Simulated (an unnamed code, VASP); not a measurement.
## GaSb in two plane-wave programs

Wanted: the spread between two codes on one cell, functional and k mesh.

Method: plane waves, with VASP 6.6.1 beside it; band structure at PBE, in the unnamed code.

The database entry behind the starting cell differs from later determinations by our own check (about 0.4 % long), so it need not match the best structure at ambient conditions.

**1. Starting point**

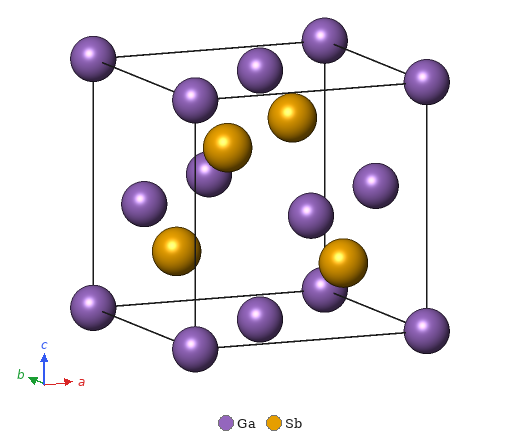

Start, viewed slightly off an axis; gallium purple, antimony orange. This picture shows the conventional cell, with its axes. Some periodic images of atoms are drawn too.

**2. The unnamed code: band structure, PBE**

The unnamed code runs on its default PAW (the set named soft_2) files.

The same path points are solved in both programs, so levels can be compared one by one.

Input file input.yaml:

```yaml
crystal:
  lattice:
    - [0.0, 3.059, 3.059]
    - [3.059, 0.0, 3.059]
    - [3.059, 3.059, 0.0]
  atoms:
    - { symbol: Ga, position: [0.0, 0.0, 0.0] }
    - { symbol: Sb, position: [0.25, 0.25, 0.25] }
hamiltonian:
  xc: pbe
  pseudopotentials: { kind: paw }
kpoints:
  mp_grid: { grid: [4, 4, 4] }
  band_path:
    path:
      - [0.0, 0.0, 0.0]
      - [0.18182, 0.0, 0.18182]
      - [0.36364, 0.0, 0.36364]
      - [0.5, 0.0, 0.5]
      - [0.5, 0.09091, 0.59091]
      - [0.5, 0.18182, 0.68182]
      - [0.5, 0.25, 0.75]
      - [0.45455, 0.29545, 0.75]
      - [0.40909, 0.34091, 0.75]
      - [0.375, 0.375, 0.75]
      - [0.20455, 0.20455, 0.40909]
      - [0.06818, 0.06818, 0.13636]
      - [0.04545, 0.04545, 0.04545]
      - [0.22727, 0.22727, 0.22727]
      - [0.40909, 0.40909, 0.40909]
      - [0.51136, 0.47727, 0.51136]
      - [0.55682, 0.38636, 0.55682]
      - [0.60227, 0.29545, 0.60227]
      - [0.61364, 0.25, 0.63636]
      - [0.56818, 0.25, 0.68182]
      - [0.51136, 0.25, 0.73864]
      - [0.5, 0.29545, 0.70455]
      - [0.5, 0.38636, 0.61364]
      - [0.5, 0.47727, 0.52273]
      - [0.47727, 0.47727, 0.54545]
      - [0.43182, 0.43182, 0.63636]
      - [0.38636, 0.38636, 0.72727]
      - [0.60227, 0.20455, 0.60227]
      - [0.55682, 0.11364, 0.55682]
      - [0.5, 0.0, 0.5]
    npoints: 1
scf:
  occupations: { method: gaussian, width: 0.01 }
  n_extra_bands: 7
output:
  forces: true
  stress: true
  eigenvalues: true
```

On the command line:

```
dft run input.yaml --threads 2 --pin off --max-ram 4608MiB --backend cpu --events-out ev --progress --plain --runs-dir out
```

Numbers of over 12 decimals in the logs are rounded to 6 here.

The program printed:

```text
scf.n_extra_bands = 7 over 14 filled bands (N_el = 28.0): the run solves 21 bands
Engine: dft, aarch64-unknown-linux-gnu
Pseudopotentials: kind: paw
Pseudopotential: Ga, paw, valence charge 13, recommended cutoff 420 eV (normal), Ga.paw
Pseudopotential: Sb, paw, valence charge 15, recommended cutoff 420 eV (normal), Sb.paw
Functional definition: PBE
  parameter kappa = 0.804
  parameter beta = 0.066725
  exchange = pbe_x(kappa = kappa, mu = beta*pi^2/3)
  correlation = pbe_c(beta = beta)
Crystal: 2 atoms, lattice volume = 57.249 Å³
Basis set: ecut = 420 eV, 1139 PW (Γ), exchange–correlation on 60×60×60 points (8 copies of the dense FFT grid, shifted against one another)
Bands: 21, of which v1, the nominal top of the filled ones, is band 14 counted from 1 (13 counted from 0)
Symmetry: 24 space group operations
Space group: F-43m (ITA 216), of the structure as read, at distance tolerance 3.9e-5 Å
k-points: 8 of 64 (time reversal used)
Non-local potential: Ga, projectors of the file, l = 0: 2, l = 1: 2, l = 2: 3, l = 3: 1
Non-local potential: Sb, projectors of the file, l = 0: 2, l = 1: 2, l = 2: 2, l = 3: 2
PAW form: soft (Blöchl's): semilocal exchange-correlation on the pseudo side does not see the compensation charge
PAW one-centre angular grid: Ga, 590 points (default); XC on 64 Gauss nodes
PAW one-centre angular grid: Sb, 590 points (default); XC on 64 Gauss nodes
Initial density: superposition of atomic densities (neutral atoms: chi_scale 0, normalization atom), corrected by the library's trained network
Initial wavefunctions: pseudopotential atomic-orbital guess
Functional: x = pbe(κ = 0.804, μ = 0.219515), c = pbe(β = 0.066725)
SCF iter   1: F=—  HF=-10267.625266 eV  |F-HF|=—  |Δ(HF+E_count)|=         —  Δρ=2.21e-3  dr2=1.16e-3  ethr=1.77e-3  ⟨swp⟩=6.1  Hψ=880  notcnv=0
preconditioner: auto → none  [insulator: Δε(μ)=0.030 eV  Ē_g=16.795 eV  σ=0.010 eV  W_gap=0.96  n_scr=14 (ndim 8)  ℏωp=20.8 eV  f_vac=0.091  D(μ)=0.66/eV (n_scr^D=0)  ε∞_Penn≈2.5]
SCF iter   2: F=—  HF=-10267.624247 eV  |F-HF|=—  |Δ(HF+E_count)|=   1.02e-3  Δρ=7.12e-4  dr2=2.23e-4  ethr=4.16e-6  ⟨swp⟩=2.0  Hψ=378  notcnv=0  defer=22
SCF iter   3: F=—  HF=-10267.624184 eV  |F-HF|=—  |Δ(HF+E_count)|=   6.34e-5  Δρ=4.19e-4  dr2=4.73e-5  ethr=7.97e-7  ⟨swp⟩=2.0  Hψ=292  notcnv=0  defer=22
SCF iter   4: F=—  HF=-10267.624196 eV  |F-HF|=—  |Δ(HF+E_count)|=   1.21e-5  Δρ=1.33e-4  dr2=8.70e-6  ethr=1.69e-7  ⟨swp⟩=2.8  Hψ=252  notcnv=0  defer=22
SCF iter   5: F=—  HF=-10267.624194 eV  |F-HF|=—  |Δ(HF+E_count)|=   1.51e-6  Δρ=6.34e-5  dr2=1.21e-6  ethr=3.11e-8  ⟨swp⟩=2.8  Hψ=260  notcnv=0  defer=22
SCF iter   6: F=-10267.624194 eV  HF=-10267.624194 eV  |F-HF|=4.61e-8  |Δ(HF+E_count)|=   4.99e-7  Δρ=8.59e-6  dr2=2.77e-8  ethr=3.57e-10  ⟨swp⟩=7.1  Hψ=893  notcnv=0
SCF 1 converged in 6 iterations: F = -10267.624194 eV  dr2 = 2.77e-8
  greatest PAW one-centre occupation: 0.995 electrons in one spin orbital (limit 2), on the Sb atom at site 1 (counted from 0), in its partial waves of l = 2
NSCF: frozen V_eff on 30 k-points
SCF converged after 6 iterations
Free energy (F): -10267.624194 eV
Harris-Foulkes:  -10267.624194 eV  (|F-HF|=4.61e-8)
Internal energy: -10267.624141 eV  (E = F + TS)
E sigma→0 (E₀):  -10267.624167 eV
Entropy (-TS):   -0.000052 eV (-0.026 meV/atom)
Fermi energy:    7.761782 eV
--- Per-component energies (eV) ---
  E_band       = -259.706711
  E_kinetic    = 323.594204
  E_local      = -3915.587269  (includes V_loc(G=0)·N_el)
  E_nonlocal   = 787.843646
  E_hartree    = 1803.454293
  E_xc         = -207.294488
  E_vxc        = -153.985669  (∫ρ·V_xc dr)
  E_paw        = -6565.715292  (= ΣΔE_a)
  E_vpaw       = -908.482117  (= ΣTr[D̂ρ^β])
  E_aug_tail   = -0.000096  (compensation charges beyond the density's cutoff)
  E_ewald      = -2493.919138
  E_smearing   = -0.000052  (= −TS)
  E_closure    = 0.000000  (closes the sum)
  Σ components = -10267.624194   (vs F -10267.624194, Δ=0.00e0)
--- Forces (eV/Å), atoms counted from 1 ---
  atom   1  Ga     0.00000000    -0.00000000    -0.00000000
  atom   2  Sb    -0.00000000     0.00000000    -0.00000000
  max |Σ_I F_I| component: 1.39e-17 eV/Å
--- Stress (GPa, compression-positive) ---
        2.519398       0.000000      -0.000000
        0.000000       2.519398       0.000000
        0.000000       0.000000       2.519398
  P = ⅓ Tr σ = 2.5194 GPa (25.194 kbar)
--- Band table (eV; the first three rows and the last of 8) ---
  k-point 0: bands = [... 10 lower, -3.7314, 7.7469, 7.7469, 7.7469, 7.7732, 10.5104, 10.5104, 10.5104, ... 3 higher]
  k-point 1: bands = [... 10 lower, -3.1148, 3.7177, 7.0428, 7.0428, 8.5465, 11.3782, 11.3782, 12.9530, ... 3 higher]
  k-point 2: bands = [... 10 lower, -2.1024, 1.3772, 6.5897, 6.5897, 8.1441, 11.4897, 11.4897, 14.2309, ... 3 higher]
  k-point 7: bands = [... 10 lower, -1.2272, 1.0615, 4.3970, 4.6156, 11.4256, 12.0790, 12.1464, 12.5095, ... 3 higher]
```

Elapsed: 2.7 s, on 2 threads of Arm Neoverse N1, shared host; peak memory 0.3 GiB; 4.8 s of CPU time.

In the SCF lines HF is the Harris–Foulkes energy and dr2 the Hartree energy of the density residual, in eV; the loop may stop once dr2 is under the threshold and the program's other checks hold. Hψ counts applications of the Hamiltonian.

**3. VASP: band structure, PBE**

The same cell, functional, mesh and smearing now go to VASP, with its own data sets and cutoff.

Lines of VASP's logs that name or quote its potential files are left out.

Input file INCAR:

```
SYSTEM = GaSb
PREC = Accurate
ENCUT = 430
EDIFF = 1E-08
NELM = 100
ISMEAR = 0
SIGMA = 0.01
LREAL = .FALSE.
ALGO = Normal
GGA = PE
NBANDS = 20
LORBIT = 11
LWAVE = .TRUE.
LCHARG = .FALSE.
KPAR = 8
```

Input file POSCAR:

```
GaSb
1.0
    0.0000000000      3.0590000000      3.0590000000
    3.0590000000      0.0000000000      3.0590000000
    3.0590000000      3.0590000000      0.0000000000
Ga Sb
1 1
Direct
    0.0000000000      0.0000000000      0.0000000000
    0.2500000000      0.2500000000      0.2500000000
```

Input file KPOINTS:

```
Automatic mesh
0
Gamma
4 4 4
0 0 0
```

Input file KPOINTS_OPT:

```
Line mode
12
Line-mode
Reciprocal
  0.00000000   0.00000000   0.00000000 GAMMA
  0.50000000   0.00000000   0.50000000 X

  0.50000000   0.00000000   0.50000000 X
  0.50000000   0.25000000   0.75000000 W

  0.50000000   0.25000000   0.75000000 W
  0.37500000   0.37500000   0.75000000 K

  0.37500000   0.37500000   0.75000000 K
  0.00000000   0.00000000   0.00000000 GAMMA

  0.00000000   0.00000000   0.00000000 GAMMA
  0.50000000   0.50000000   0.50000000 L

  0.50000000   0.50000000   0.50000000 L
  0.62500000   0.25000000   0.62500000 U

  0.62500000   0.25000000   0.62500000 U
  0.50000000   0.25000000   0.75000000 W

  0.50000000   0.25000000   0.75000000 W
  0.50000000   0.50000000   0.50000000 L

  0.50000000   0.50000000   0.50000000 L
  0.37500000   0.37500000   0.75000000 K

  0.62500000   0.25000000   0.62500000 U
  0.50000000   0.00000000   0.50000000 X
```

The projector-augmented-wave data sets are Ga_d_GW and Sb_d_GW (PBE family, release 64).

On the command line:

```
mpirun -np 8 vasp_std
```

The program printed:

```text
[banner, memory and clock lines left out]
running    8 mpi-ranks, on    1 nodes
 distrk:  each k-point on    1 cores,    8 groups
 distr:  one band on    1 cores,    1 groups

 POSCAR found type information on POSCAR GaSb
 POSCAR found :  2 types and       2 ions
|                                                                             |
|           W    W    AA    RRRRR   N    N  II  N    N   GGGG   !!!           |
|           W    W   A  A   R    R  NN   N  II  NN   N  G    G  !!!           |
|           W    W  A    A  R    R  N N  N  II  N N  N  G       !!!           |
|           W WW W  AAAAAA  RRRRR   N  N N  II  N  N N  G  GGG   !            |
|           WW  WW  A    A  R   R   N   NN  II  N   NN  G    G                |
|           W    W  A    A  R    R  N    N  II  N    N   GGGG   !!!           |
|                                                                             |
|     For optimal performance we recommend to set                             |
|       NCORE = 2 up to number-of-cores-per-socket                            |
|     NCORE specifies how many cores store one orbital (NPAR=cpu/NCORE).      |
|     This setting can greatly improve the performance of VASP for DFT.       |
|     The default, NCORE=1 might be grossly inefficient on modern             |
|     multi-core architectures or massively parallel machines. Do your        |
|     Unfortunately you need to use the default for GW and RPA                |
|     calculations (for HF NCORE is supported but not extensively tested      |
|     yet).                                                                   |
|                                                                             |

 LDA part: xc-table for (Slater+PW92), standard interpolation
 POSCAR, INCAR and KPOINTS ok, starting setup
 FFT: planning ... GRIDC
 FFT: planning ... GRID_SOFT
 FFT: planning ... GRID
 WAVECAR not read
 entering main loop
       N       E                     dE             d eps       ncg     rms          rms(c)
DAV:   1     0.218104109743E+03    0.21810E+03   -0.11919E+04   464   0.125E+04
DAV:   2     0.173885032995E+02   -0.20072E+03   -0.19557E+03   516   0.114E+03
DAV:   3    -0.597742082472E+01   -0.23366E+02   -0.23270E+02   544   0.188E+02
DAV:   4    -0.720363029544E+01   -0.12262E+01   -0.12257E+01   536   0.311E+01
DAV:   5    -0.723488702334E+01   -0.31257E-01   -0.31254E-01   440   0.508E+00    0.394E+00
DAV:   6    -0.717659109000E+01    0.58296E-01   -0.13465E-01   544   0.752E+00    0.237E+00
DAV:   7    -0.715853119714E+01    0.18060E-01   -0.40655E-02   488   0.449E+00    0.343E-01
DAV:   8    -0.715999979713E+01   -0.14686E-02   -0.30805E-03   528   0.115E+00    0.885E-02
DAV:   9    -0.716081494335E+01   -0.81515E-03   -0.70940E-04   388   0.353E-01    0.446E-02
DAV:  10    -0.716103558496E+01   -0.22064E-03   -0.24348E-04   504   0.251E-01    0.130E-02
DAV:  11    -0.716104380441E+01   -0.82195E-05   -0.21870E-05   440   0.108E-01    0.363E-03
DAV:  12    -0.716104469389E+01   -0.88948E-06   -0.19163E-06   440   0.385E-02    0.113E-03
DAV:  13    -0.716104495905E+01   -0.26516E-06   -0.16750E-07   352   0.541E-03    0.201E-04
DAV:  14    -0.716104499790E+01   -0.38845E-07   -0.35144E-08   376   0.294E-03    0.658E-05
DAV:  15    -0.716104499945E+01   -0.15498E-08   -0.35764E-09   312   0.127E-03
   1 F= -.71610450E+01 E0= -.71610080E+01  d E =-.739118E-04
 Start KPOINTS_OPT (optional k-point list driver)
k-point batch [1-8\120]
       N       E                     dE             ncg
DAV:   1    -0.919012513580E+03   -0.30637E+04      420
DAV:   2    -0.265143548279E+04   -0.17324E+04      512
DAV:   3    -0.288270943619E+04   -0.23127E+03      552
DAV:   4    -0.289219312124E+04   -0.94837E+01      456
DAV:   5    -0.289285214306E+04   -0.65902E+00      488
DAV:   6    -0.289288573653E+04   -0.33593E-01      464
DAV:   7    -0.289288616478E+04   -0.42826E-03      496
DAV:   8    -0.289288617497E+04   -0.10187E-04      496
DAV:   9    -0.289288617511E+04   -0.14202E-06      500
DAV:  10    -0.289288617511E+04   -0.24420E-08      260
[...]
k-point batch [113-120\120]
       N       E                     dE             ncg
DAV:   1    -0.112418880400E+04   -0.79564E+04      424
DAV:   2    -0.278291511512E+04   -0.16587E+04      528
DAV:   3    -0.297438189712E+04   -0.19147E+03      536
DAV:   4    -0.298253211290E+04   -0.81502E+01      496
DAV:   5    -0.298283349277E+04   -0.30138E+00      492
DAV:   6    -0.298285734749E+04   -0.23855E-01      504
DAV:   7    -0.298285786766E+04   -0.52017E-03      500
DAV:   8    -0.298285787665E+04   -0.89873E-05      508
DAV:   9    -0.298285787684E+04   -0.18751E-06      480
DAV:  10    -0.298285787684E+04   -0.21828E-08      252
 writing wavefunctions
```

Parts of OUTCAR (step 3):

```text
ion  position               nearest neighbor table
   1  0.000  0.000  0.000-   2 2.65   2 2.65   2 2.65   2 2.65
   2  0.250  0.250  0.250-   1 2.65   1 2.65   1 2.65   1 2.65

  LATTYP: Found a face centered cubic cell.
 ALAT       =     6.1180000000

 Subroutine GETGRP returns: Found 24 space group operations
 (whereof 24 operations were pure point group operations)

The static configuration has the point symmetry T_d .

 Found      8 irreducible k-points:

   k-points           NKPTS =      8   k-points in BZ     NKDIM =      8   number of bands    NBANDS=     20

   dimension x,y,z NGX =    30 NGY =   30 NGZ =   30
   dimension x,y,z NGXF=    60 NGYF=   60 NGZF=   60

   ENCUT  =  430.0 eV  31.60 Ry    5.62 a.u.   7.31  7.31  7.31*2*pi/ulx,y,z

   NELECT =      28.0000    total number of electrons

 k-points in reciprocal lattice and weights: Automatic mesh
   0.00000000  0.00000000  0.00000000       0.016
   0.25000000  0.00000000  0.00000000       0.125
   0.50000000  0.00000000  0.00000000       0.062
   0.25000000  0.25000000  0.00000000       0.094
   0.50000000  0.25000000  0.00000000       0.375
  -0.25000000  0.25000000  0.00000000       0.188
   0.50000000  0.50000000  0.00000000       0.047
  -0.25000000  0.50000000  0.25000000       0.094

 average (electrostatic) potential at core
       1 -66.7752       2 -82.3769

 E-fermi :   3.8371

 k-point     1 :       0.0000    0.0000    0.0000
  band No.  band energies     occupation
    ...
     10     -11.1911      2.00000
     11      -7.6543      2.00000
     12       3.8234      1.94652
     13       3.8234      1.94651
     14       3.8234      1.94651
     15       3.8470      0.16045
     16       6.5867      0.00000
     17       6.5867      0.00000
     18       6.5867      0.00000
     19       9.6539      0.00000
    ...

 k-point     2 :       0.2500    0.0000    0.0000
  band No.  band energies     occupation
    ...
     10     -11.1918      2.00000
     11      -7.0386      2.00000
     12      -0.2072      2.00000
     13       3.1194      2.00000
     14       3.1194      2.00000
     15       4.6214      0.00000
     16       7.4543      0.00000
     17       7.4543      0.00000
     18       9.0294      0.00000
     19      11.0426      0.00000
    ...

 k-point     3 :       0.5000    0.0000    0.0000
  band No.  band energies     occupation
    ...
     10     -11.1913      2.00000
     11      -6.0277      2.00000
     12      -2.5473      2.00000
     13       2.6662      2.00000
     14       2.6662      2.00000
     15       4.2190      0.00000
     16       7.5659      0.00000
     17       7.5659      0.00000
     18      10.3075      0.00000
     19      13.2134      0.00000
    ...

  Total        0.8825210      0.8825210      0.8825210      0.0000000      0.0000000      0.0000000
  in kB       24.6983092     24.6983092     24.6983092      0.0000000      0.0000000      0.0000000
  external PRESSURE =      24.6983092 kB  Pullay stress =       0.0000000 kB

  energy-cutoff  :      430.00
  volume of cell :       57.25
      direct lattice vectors                 reciprocal lattice vectors
     0.000000000  3.059000000  3.059000000    -0.163452109  0.163452109  0.163452109
     3.059000000  0.000000000  3.059000000     0.163452109 -0.163452109  0.163452109
     3.059000000  3.059000000  0.000000000     0.163452109  0.163452109 -0.163452109

 POSITION                                       TOTAL-FORCE (eV/Angst)
 -----------------------------------------------------------------------------------
      0.00000      0.00000      0.00000         0.000000     -0.000000      0.000000
      1.52950      1.52950      1.52950        -0.000000      0.000000     -0.000000
 -----------------------------------------------------------------------------------
    total drift:                                0.000016      0.000016      0.000015

  FREE ENERGIE OF THE ION-ELECTRON SYSTEM (eV)
  ---------------------------------------------------
  free  energy   TOTEN  =        -7.1610449994 eV

  energy  without entropy=       -7.1609710876  energy(sigma->0) =       -7.16100804

 total charge
# of ion       s       p       d       f       tot
--------------------------------------------------
    1        0.880   0.780   9.919   0.000  11.579
    2        1.224   1.619   9.986   0.008  12.837
--------------------------------------------------
tot          2.104   2.399  19.906   0.008  24.416

[... 3 further parts left out ...]
```

The run ends at a pressure of 2.47 GPa.

**4. Comparison**

Known differences besides the PAW data sets themselves: the cutoff is 420 eV in the unnamed code and 430 eV in VASP; VASP leaves aspherical gradient terms in its spheres out (LASPH is not set), the unnamed code keeps them. Total energies have different zeros and are not compared.

Compared:

| quantity | unnamed code | VASP | difference |
| --- | --- | --- | --- |
| gap over the path points (eV) | 0.026 | 0.024 | +0.003 |

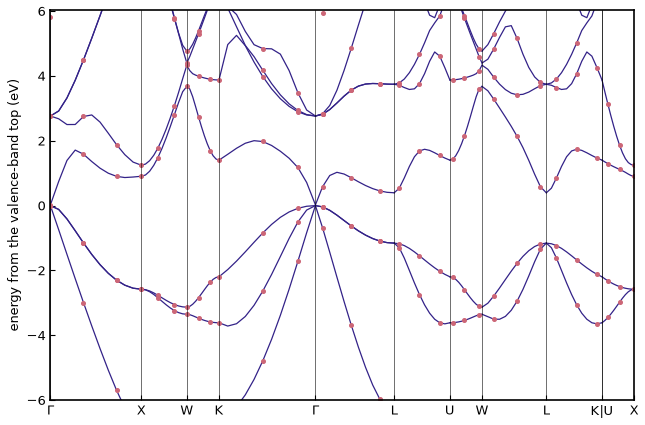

Bands from VASP (lines) and levels from the unnamed code (dots). Dots without a line are higher empty bands that the VASP plot leaves out.

Levels at points of the path, from each program's valence-band top (eV; 4 filled, then empty):

```csv
k (reciprocal lattice),unnamed code,VASP
0.000 0.000 0.000,-11.48 0.00 0.00 0.00 0.03 2.76 2.76,-11.48 0.00 0.00 0.00 0.02 2.76 2.76
0.182 0.000 0.182,-11.03 -2.99 -1.15 -1.15 1.59 2.75 4.49,-11.03 -2.99 -1.15 -1.15 1.58 2.75 4.49
0.364 0.000 0.364,-9.80 -5.70 -2.30 -2.30 0.90 1.88 7.26,-9.80 -5.70 -2.30 -2.30 0.90 1.88 7.26
0.500 0.000 0.500,-9.02 -6.82 -2.58 -2.58 0.91 1.25 8.70,-9.02 -6.82 -2.58 -2.58 0.91 1.25 8.70
0.500 0.091 0.591,-9.01 -6.78 -2.84 -2.77 1.48 1.78 7.66,-9.01 -6.78 -2.84 -2.77 1.48 1.77 7.66
0.500 0.182 0.682,-8.98 -6.71 -3.24 -3.05 2.81 3.09 5.77,-8.99 -6.71 -3.24 -3.05 2.81 3.08 5.77
0.500 0.250 0.750,-8.97 -6.68 -3.35 -3.13 3.68 4.33 4.40,-8.98 -6.68 -3.35 -3.13 3.68 4.33 4.40
0.455 0.295 0.750,-9.01 -6.66 -3.47 -2.84 2.74 3.99 5.29,-9.02 -6.66 -3.47 -2.84 2.74 3.99 5.30
0.409 0.341 0.750,-9.07 -6.64 -3.58 -2.36 1.70 3.90 6.26,-9.07 -6.64 -3.59 -2.36 1.70 3.90 6.26
0.375 0.375 0.750,-9.09 -6.64 -3.61 -2.19 1.40 3.88 6.61,-9.09 -6.64 -3.61 -2.20 1.40 3.88 6.61
```

Among the levels compared (up to four filled and three empty ones at each point), filled levels agree within 4 meV and empty ones within 7 meV.

**5. Looking for the cause**

An all-electron run, which needs no data sets, serves as referee.

```
                              run  difference in gap over the path points (eV)
                         as above                                       0.0027
The unnamed code's all-electron LAPW method                                       0.0078
```

The further unnamed-code run took 14 s on 2 threads of Arm Neoverse N1, shared host.

**6. What came out**

```yaml
difference_in_gap_over_the_path_points_band_structure_pbe: 0.0027 eV
```

**Reading.** The difference in gap over the path points is 0.0027 eV (band structure, PBE), within the 0.08 eV picked in this series as the mark of a large difference. For band structure, PBE: no further run halves the difference in gap over the path points (one raises it to 0.0078 eV); only the unnamed code's side was varied. The all-electron run, which needs no data set, lies 0.0078 eV from VASP and 0.0051 eV from the unnamed code's PAW result, so it sides with the unnamed code. Differences of this kind measure data sets and numerical settings, not the functional's error against experiment.

[Lines on the potential files, build, host, timing and source positions are cut from VASP's logs without a mark.]

[Logs are printed without paths, hosts, clocks, repeated set-up lines and the standing remarks that a program may print on its own settings, such as how far it seeks lower states.]

[Hosts, paths, dates, database ids (printed as entryN), source tags and the programs' standing remarks are cut or masked in the printed files.]
